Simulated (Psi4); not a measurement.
# C5H6 (cyclopentadiene): TPSSh/6-31G(d) (spherical functions)

Aim: the energy change on altering one bond length of C5H6 (cyclopentadiene) at TPSSh/6-31G* (spherical functions), from 2 runs. 

Program for the calculation: Psi4 1.11.

**Measured values to compare with.**

NIST CCCBDB quotes, for the gas: dipole moment 0.42 D.

The runs below are set against these values where they give the same quantity.

## (1) Starting point

The species is C5H6 (11 atoms), meant as a singlet with charge 0. SMILES: `C1=CCC=C1`. The shape is that of a PBE0-D4/def2-TZVP optimisation.

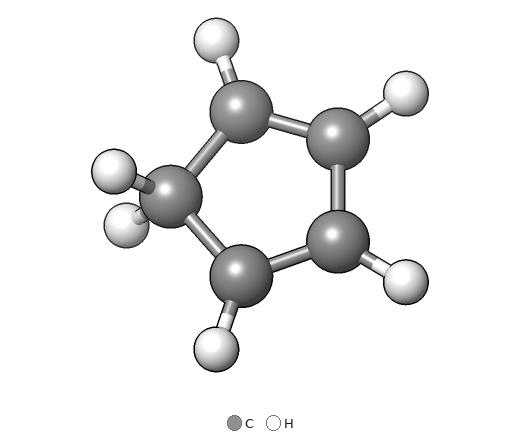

Viewed from a chosen angle; carbon grey, hydrogen white.

## (2) Energy and forces at TPSSh/6-31G(d) (spherical functions)

input.json

```json
{
  "schema_name": "qcschema_input",
  "schema_version": 1,
  "molecule": {
    "schema_name": "qcschema_molecule",
    "schema_version": 2,
    "symbols": ["C", "C", "C", "C", "C", "H", "H", "H", "H", "H", "H"],
    "geometry": [-2.25047484, 0.8231647, -0.47847865, -1.37572062, 0.02910178, 1.76576009, 1.31524938, -0.76496114, 1.47738788, 1.84418373, -0.30613563, -1.25477815, -0.24453056, 0.61491688, -2.35988998, -4.13755535, 1.51310371, -0.86152614, -2.40996773, -0.04459754, 3.52641792, 1.59776344, -2.75314199, 1.99933024, 2.58155486, 0.32711159, 2.70608781, 3.64263608, -0.67501017, -2.15164217, -0.4395503, 1.12911136, -4.33011844],
    "molecular_charge": 0,
    "molecular_multiplicity": 1,
    "fix_symmetry": "c1",
    "fix_com": true,
    "fix_orientation": true
  },
  "driver": "gradient",
  "model": {
    "method": "tpssh",
    "basis": "6-31G*"
  },
  "keywords": {
    "puream": true,
    "e_convergence": 1e-09,
    "d_convergence": 1e-08,
    "scf_type": "pk",
    "dft_radial_points": 99,
    "dft_spherical_points": 590
  }
}
```

Started as:

```sh
$ psi4 --qcschema input.json -n 1 --memory 1600MB
```

stdout:

```text
[...]
  Running in c1 symmetry.
[...]
  Nuclear repulsion =  157.413912428187160
[...]
  Multiplicity = 1
[...]
  Nalpha       = 18
  Nbeta        = 18
[...]
    Number of basis functions: 82
[...]
   @RKS iter   1:  -193.78399700638639   -4.81371e-02   9.20796e-03 ADIIS/DIIS
[...]
   @RKS iter  10:  -194.11570488506538   -7.02016e-12   9.02981e-09 DIIS
[...]
    Orbital Energies [Eh]
    ---------------------
    Doubly Occupied:
       1A    -10.118399     2A    -10.108770     3A    -10.108559
       4A    -10.107048     5A    -10.107038     6A     -0.829755
       7A     -0.679123     8A     -0.677613     9A     -0.527628
      10A     -0.506963    11A     -0.491268    12A     -0.415604
      13A     -0.372166    14A     -0.348333    15A     -0.335685
      16A     -0.335161    17A     -0.280449    18A     -0.198104
[...]
  @RKS Final Energy:  -194.11570488506538
   => Energetics <=
    Nuclear Repulsion Energy =            157.4139124281871602
    One-Electron Energy =                -571.6828657647502041
    Two-Electron Energy =                 246.7776929438341540
    DFT Exchange-Correlation Energy =     -26.6244444923364583
    Empirical Dispersion Energy =           0.0000000000000000
    VV10 Nonlocal Energy =                  0.0000000000000000
    Total Energy =                       -194.1157048850653837
[...]
 Multipole Moments:
 ------------------------------------------------------------------------------------
     Multipole            Electronic (a.u.)      Nuclear  (a.u.)        Total (a.u.)
 ------------------------------------------------------------------------------------
 L = 1.  Multiply by 2.5417464519 to convert [e a0] to [Debye]
 Dipole X            :          3.5455821           -3.4328765            0.1127057
 Dipole Y            :         -1.9386442            1.8730965           -0.0655477
 Dipole Z            :          4.3388863           -4.2114436            0.1274427
 Magnitude           :                                                    0.1823204
[...]
  -Total Gradient:
     Atom            X                  Y                   Z
    ------   -----------------  -----------------  -----------------
       1        0.007162306026    -0.003425452429     0.004838636051
       2        0.003058913570     0.001193418760    -0.009146836846
       3       -0.004558025250     0.002485175317    -0.005138269079
       4       -0.009115015978     0.002432338517     0.002263254735
       5        0.004034651371    -0.003039439798     0.007852917839
       6        0.001872872542    -0.000806844200     0.000813255617
       7        0.000760321024     0.000216165158    -0.001966450803
       8       -0.000449339515     0.002024334187    -0.000703552160
       9       -0.001390821708    -0.000906743844    -0.001376693090
      10       -0.001987101217     0.000490607325     0.000597896924
      11        0.000608887689    -0.000662256647     0.001963455554
[...]
```

It took 37 s on 1 thread of Intel Xeon 6975P-C (Granite Rapids), shared host; peak memory 0.98 GiB.

## (3) The distorted shape: the energy at TPSSh/6-31G(d) (spherical functions)

c5h6.xyz

```xyz
11
C5H6
C     -1.175422     0.394790    -0.096830
C     -0.712522    -0.025410     1.090770
C      0.711478    -0.445610     0.938170
C      0.991378    -0.202810    -0.507630
C     -0.113922     0.284590    -1.092430
H     -2.174022     0.759890    -0.299530
H     -1.259822    -0.064410     2.022470
H      0.860978    -1.497710     1.214370
H      1.381578     0.132290     1.588370
H      1.943078    -0.398010    -0.982230
H     -0.232600     0.597500    -2.291400
```

run.py

```python
import psi4

psi4.set_memory('1600 MB')
psi4.set_num_threads(1)
psi4.core.set_output_file('output.dat', False)

with open('c5h6.xyz') as f:
    atoms = ''.join(f.readlines()[2:])
mol = psi4.geometry('0 1\n' + atoms + 'symmetry c1\nno_reorient\nno_com')

options = {'basis': '6-31G*', 'puream': True, 'e_convergence': 1e-09, 'd_convergence': 1e-08, 'scf_type': 'pk', 'dft_radial_points': 99, 'dft_spherical_points': 590}
psi4.set_options(options)

result, w = psi4.energy("TPSSH", return_wfn=True)
psi4.oeprop(w, "WIBERG_LOWDIN_INDICES", "MULLIKEN_CHARGES", "DIPOLE")
print(f'TPSSH energy: {result:.10f} Eh')
```

Started as:

```sh
$ python run.py
```

output.dat:

```text
[...]
  Running in c1 symmetry.
[...]
  Nuclear repulsion =  156.745752892450753
[...]
  Multiplicity = 1
[...]
  Nalpha       = 18
  Nbeta        = 18
[...]
    Number of basis functions: 82
[...]
   @RKS iter   1:  -193.76123666208116   -7.33939e-02   9.32449e-03 DIIS/ADIIS
[...]
   @RKS iter  12:  -194.10338347001661   -1.73372e-12   2.62156e-09 DIIS
[...]
    Orbital Energies [Eh]
    ---------------------
    Doubly Occupied:
       1A    -10.124774     2A    -10.120402     3A    -10.111095
       4A    -10.108952     5A    -10.108872     6A     -0.831343
       7A     -0.680063     8A     -0.675155     9A     -0.527362
      10A     -0.502212    11A     -0.481710    12A     -0.417171
      13A     -0.368829    14A     -0.349960    15A     -0.337029
      16A     -0.328598    17A     -0.281840    18A     -0.199430
[...]
  @RKS Final Energy:  -194.10338347001661
   => Energetics <=
    Nuclear Repulsion Energy =            156.7457528924507528
    One-Electron Energy =                -570.3410958623237548
    Two-Electron Energy =                 246.0669465072373896
    DFT Exchange-Correlation Energy =     -26.5749870073809866
    Empirical Dispersion Energy =           0.0000000000000000
    VV10 Nonlocal Energy =                  0.0000000000000000
    Total Energy =                       -194.1033834700166096
[...]
 Multipole Moments:
 ------------------------------------------------------------------------------------
     Multipole            Electronic (a.u.)      Nuclear  (a.u.)        Total (a.u.)
 ------------------------------------------------------------------------------------
 L = 1.  Multiply by 2.5417464519 to convert [e a0] to [Debye]
 Dipole X            :          2.5253466           -2.4091551            0.1161914
 Dipole Y            :          0.7469935           -0.8260938           -0.0791002
 Dipole Z            :         -5.9493503            6.1309330            0.1815827
 Magnitude           :                                                    0.2296292
[...]
  Mulliken Charges: (a.u.)
   Center  Symbol    Alpha    Beta     Spin     Total
       1     C     3.07028  3.07028  0.00000 -0.14057
       2     C     3.07991  3.07991  0.00000 -0.15982
       3     C     3.18967  3.18967  0.00000 -0.37934
       4     C     3.08154  3.08154  0.00000 -0.16307
       5     C     3.06306  3.06306  0.00000 -0.12612
       6     H     0.42411  0.42411  0.00000  0.15178
       7     H     0.42279  0.42279  0.00000  0.15443
       8     H     0.40582  0.40582  0.00000  0.18837
       9     H     0.40584  0.40584  0.00000  0.18831
      10     H     0.42279  0.42279  0.00000  0.15443
      11     H     0.43420  0.43420  0.00000  0.13160
[...]
```

The script printed:

```text
TPSSH energy: -194.1033834700 Eh
```

Run time: 37 s. Hardware: 1 thread of Intel Xeon 6975P-C (Granite Rapids), shared host; peak memory 0.98 GiB.

## (4) What came out

Level: TPSSh/6-31G* (spherical functions).

```
                                                          quantity          value
                                         first shape: total energy  -194.11570 Eh
                                        first shape: dipole moment         0.46 D
                                          first shape: HOMO energy       -5.39 eV
                                          first shape: LUMO energy       -0.52 eV
                                        first shape: HOMO–LUMO gap        4.87 eV
                             first shape: largest force on an atom     0.500 eV/Å
                                     distorted shape: total energy  -194.10338 Eh
                                    distorted shape: dipole moment         0.58 D
                                      distorted shape: HOMO energy       -5.43 eV
                                      distorted shape: LUMO energy       -0.55 eV
                                    distorted shape: HOMO–LUMO gap        4.88 eV
energy change with the C5–H11 bond stretched from 1.082 to 1.245 Å       0.335 eV
```

With the C5–H11 bond stretched from 1.082 to 1.245 Å the energy rises by 0.34 eV (32.3 kJ/mol). The first shape isn't relaxed at this level, so the change isn't measured from a minimum. The largest force (first shape) is 0.50 eV/Å: the shape isn't a stationary point for this species at this level. The measured dipole moment is 0.42 D (NIST CCCBDB); the computed value is 0.04 D (10 %) too high. Mulliken charges (distorted shape) run from -0.38 on C3 to +0.19 on H8.
